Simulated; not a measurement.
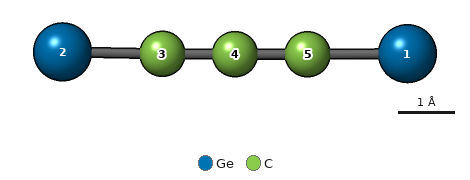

*The input geometry (ball-and-stick view, seen at a tilt; atoms are numbered from 1 in the order of the input). Sticks mark near contacts.*

**C3Ge2: geometry relaxation**

The run: geometry relaxation of C3Ge2, multiplicity 3. Method and program: UKS PBE-D4/def2-SVP.

The geometry: PBE-D4/def2-SVP start. Figures and captions count atoms from 1; the log counts them from 0 in places.

**What the program printed**
```
Functional definition: PBE
  name "PBE"
  cite "Perdew, Burke & Ernzerhof, Phys. Rev. Lett. 77, 3865 (1996) doi:10.1103/PhysRevLett.77.3865"
  parent pbe
  parameter kappa = 0.804
  parameter beta = 0.06672455060314922
  exchange = pbe_x(kappa = kappa, mu = beta*pi^2/3)
  correlation = pbe_c(beta = beta)
these checks for a lower state are left out or cut short: stability, starts, cluster_reference, orbital_swaps, neighbouring_geometries, increment
1176 factors; their error is unknown
mean field evaluation 1: about -116073.4453 eV, gradient 6.8e1 eV
mean field evaluation 2: about -115709.3960 eV, gradient 1.8e2 eV
mean field evaluation 4: about -116098.1809 eV, gradient 3.4e1 eV
mean field evaluation 8: about -116105.1287 eV, gradient 5.6e-1 eV
mean field evaluation 16: about -116105.0494 eV, gradient 1.1e-3 eV
mean field evaluation 32: about -116105.0494 eV, gradient 2.7e-4 eV
mean field -116105.04941197 eV, -4266.7818670608 hartree, gradient 2.8e-6 eV, S^2 2.004409; 0 other end points of the search recorded, 0 dependent functions left out
the calculation of the forces begins
reference -116105.04944646 eV, -4266.7818683282 hartree; 42, 40 occupied and 64, 66 virtual orbitals, 1176 factors
relax step   1: F+E_penalty+E_count = -116105.21641441 eV  Δ(F+E_penalty+E_count) = +0.000e0 eV  max|allowed force component| = 1.220e0 eV/Å  Δτ_max = 0.0000 Å  (96 SCF iters, accepted)
these checks for a lower state are left out or cut short: stability, starts, cluster_reference, orbital_swaps, neighbouring_geometries, increment
1176 factors; their error is unknown
mean field -116105.12568884 eV, -4266.7846701841 hartree, gradient 3.2e-6 eV, S^2 2.004574; 0 other end points of the search recorded, 0 dependent functions left out
the calculation of the forces begins
reference -116105.12572333 eV, -4266.7846714514 hartree; 42, 40 occupied and 64, 66 virtual orbitals, 1176 factors
relax step   2: F+E_penalty+E_count = -116105.29102887 eV  Δ(F+E_penalty+E_count) = -7.461e-2 eV  max|allowed force component| = 5.165e-1 eV/Å  Δτ_max = 0.0351 Å  (78 SCF iters, accepted)
these checks for a lower state are left out or cut short: stability, starts, cluster_reference, orbital_swaps, neighbouring_geometries, increment
1176 factors; their error is unknown
mean field evaluation 64: about -116105.1419 eV, gradient 3.5e-1 eV
mean field -116105.14292202 eV, -4266.7853034918 hartree, gradient 2.2e-6 eV, S^2 2.004689; 0 other end points of the search recorded, 0 dependent functions left out
the calculation of the forces begins
reference -116105.14295649 eV, -4266.7853047586 hartree; 42, 40 occupied and 64, 66 virtual orbitals, 1176 factors
relax step   3: F+E_penalty+E_count = -116105.30717049 eV  Δ(F+E_penalty+E_count) = -1.614e-2 eV  max|allowed force component| = 4.517e-2 eV/Å  Δτ_max = 0.0240 Å  (81 SCF iters, accepted)
these checks for a lower state are left out or cut short: stability, starts, cluster_reference, orbital_swaps, neighbouring_geometries, increment
1176 factors; their error is unknown
mean field -116105.14312199 eV, -4266.7853108407 hartree, gradient 2.4e-6 eV, S^2 2.004699; 0 other end points of the search recorded, 0 dependent functions left out
the calculation of the forces begins
reference -116105.14315646 eV, -4266.7853121074 hartree; 42, 40 occupied and 64, 66 virtual orbitals, 1176 factors
relax step   4: F+E_penalty+E_count = -116105.30728787 eV  Δ(F+E_penalty+E_count) = -1.174e-4 eV  max|allowed force component| = 8.867e-3 eV/Å  Δτ_max = 0.0024 Å  (70 SCF iters, accepted)
```

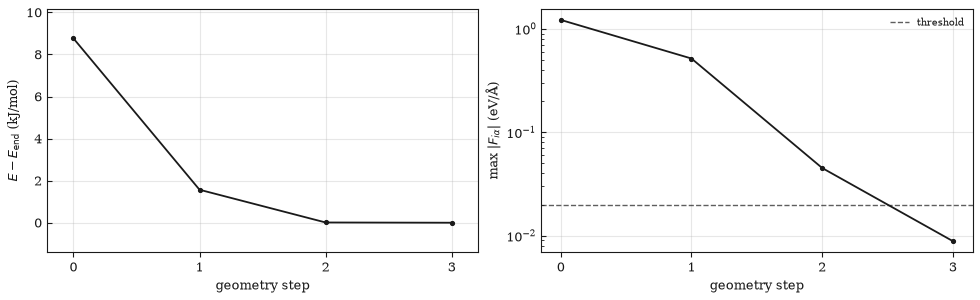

*Progress of the relaxation, step by step (the first geometry is step 0 here and step 1 in the log).*

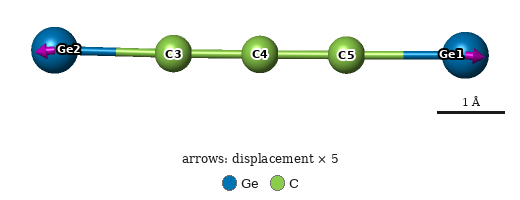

*The starting structure with the displacements as pink arrows, magnified 5 times (ball-and-stick view, seen at a tilt). The two geometries are laid on each other by the best rigid fit.*

The largest moves after the best rigid fit, 0.061 Å, are those of Ge1 and Ge2. By element the largest moves are Ge 0.061 Å, C 0.006 Å. Among the contacts that change: Ge1–C5 1.792 → 1.853 Å. The energy falls by 8.77 kJ/mol in 3 geometry steps. Largest force component: 1.2 eV/Å at the start, 0.0089 eV/Å at the end. (Atoms are counted from 1 in the order of the input.)

```
Total energy: -116105.30732234 eV, -4266.7913450920 hartree
Atom 0 at    -1.667124    -2.458237     1.065415 Å, force     0.002871    -0.001791    -0.001551 eV/Å
Atom 1 at     1.668206     2.464095    -1.050001 Å, force    -0.002824    -0.001018    -0.004795 eV/Å
Atom 2 at     0.684080     1.014962    -0.444815 Å, force     0.006552    -0.000666     0.008867 eV/Å
Atom 3 at    -0.000090    -0.002356    -0.005639 Å, force    -0.001110    -0.000327    -0.002412 eV/Å
Atom 4 at    -0.685072    -1.018475     0.435049 Å, force    -0.005489     0.003802    -0.000109 eV/Å
Dipole moment:     0.000675     0.000882     0.003078 e Å
Checks for a lower state left out: stability, starts, cluster_reference, orbital_swaps, neighbouring_geometries, increment
```

**Trajectory as extended XYZ (Å, eV, eV/Å), 4 frames, from step=1 to step=4**
```
5
Properties=species:S:1:pos:R:3:forces:R:3 step=1 energy=-116105.21641
Ge   -1.6360   -2.4081    1.0503   -0.8231  -1.2105   0.5332
Ge    1.6373    2.4187   -1.0232    0.8263   1.2201  -0.5079
C     0.6819    1.0150   -0.4500   -0.8012  -1.1942   0.5008
C    -0.0002   -0.0043   -0.0104    0.0014  -0.0011  -0.0017
C    -0.6830   -1.0214    0.4333    0.7966   1.1857  -0.5245
5
Properties=species:S:1:pos:R:3:forces:R:3 step=2 energy=-116105.29103
Ge   -1.6542   -2.4363    1.0605   -0.3251  -0.4845   0.2102
Ge    1.6555    2.4455   -1.0368    0.3265   0.4851  -0.2074
C     0.6828    1.0155   -0.4488   -0.3406  -0.5163   0.2245
C    -0.0002   -0.0037   -0.0089    0.0005  -0.0007  -0.0015
C    -0.6839   -1.0210    0.4340    0.3387   0.5165  -0.2259
5
Properties=species:S:1:pos:R:3:forces:R:3 step=3 energy=-116105.30717
Ge   -1.6664   -2.4562    1.0659   -0.0197  -0.0362   0.0131
Ge    1.6675    2.4631   -1.0480    0.0199   0.0331  -0.0198
C     0.6835    1.0150   -0.4461   -0.0200  -0.0416   0.0270
C    -0.0001   -0.0028   -0.0066   -0.0008  -0.0005  -0.0023
C    -0.6845   -1.0192    0.4348    0.0206   0.0452  -0.0180
5
Properties=species:S:1:pos:R:3:forces:R:3 step=4 energy=-116105.30729
Ge   -1.6671   -2.4582    1.0654    0.0029  -0.0018  -0.0016
Ge    1.6682    2.4641   -1.0500   -0.0028  -0.0010  -0.0048
C     0.6841    1.0150   -0.4448    0.0066  -0.0007   0.0089
C    -0.0001   -0.0024   -0.0056   -0.0011  -0.0003  -0.0024
C    -0.6851   -1.0185    0.4350   -0.0055   0.0038  -0.0001
```

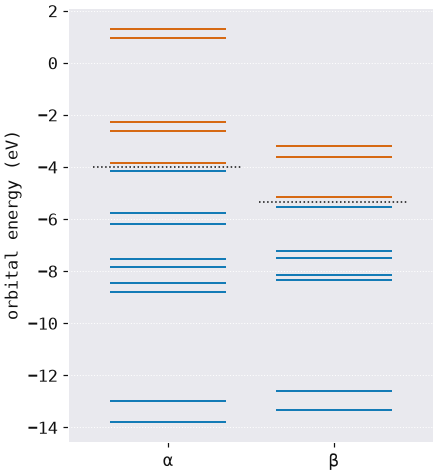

*Orbital energies near the frontier for α and β spins; the dotted line parts filled from empty levels, and levels within 0.02 eV of each other stand side by side.*

α: highest filled −4.16 eV, lowest empty −3.85 eV, 0.31 eV apart; β: highest filled −5.55 eV, lowest empty −5.14 eV, 0.41 eV apart.

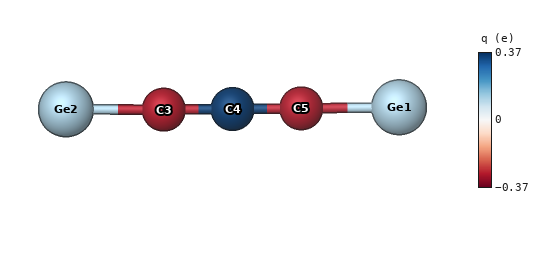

*Mulliken charges, as the colour of each atom (ball-and-stick view, seen on its broad side; atoms are numbered from 1 in the order of the input; Mulliken charges depend strongly on the basis).*

By element: Ge +0.11 and C −0.29 to +0.35 e.

The run was set up as follows.

**The input**
```yaml
crystal:
  periodic: [false, false, false]
  atoms:
    - {symbol: Ge, position_ang: [-1.635956, -2.408109, 1.050294]}
    - {symbol: Ge, position_ang: [1.637284, 2.418749, -1.023192]}
    - {symbol: C, position_ang: [0.681863, 1.015047, -0.450034]}
    - {symbol: C, position_ang: [-0.000229, -0.004288, -0.010393]}
    - {symbol: C, position_ang: [-0.682962, -1.021410, 0.433334]}
basis:
  gaussian: {orbitals: def2-SVP}
magnetization: {spin_polarized: true, initial_magnetization: 2}
hamiltonian: {xc: pbe, dispersion: d4}
scf: {lower_state_search: "off"}
output: {orbitals: {seedname: orbitals}}
relax: {f_tol: 0.02, max_steps: 100}
```

Run as:
```bash
dft run in.yaml --threads 4 --pin off --events-out ev --progress --plain --max-ram 4787MiB
```

**Results in brief**

| quantity | value |
| --- | --- |
| outcome | converged |
| total energy | −116105.3073 eV |
| mean-field energy | −116105.1432 eV |
| dispersion energy | −0.1642 eV |
| ⟨S²⟩ | 2.005 |
| HOMO (either spin) | −4.16 eV |
| LUMO (either spin) | −5.14 eV |
| largest force (length of the vector) at the end | 0.011 eV/Å |
| dipole moment | 0.02 D |
| hardware | 4 threads of Arm Neoverse V2, 23 GiB of memory available, shared host |
| wall time | 18 s (CPU time 69 s) |
| peak memory | 0.41 GiB |
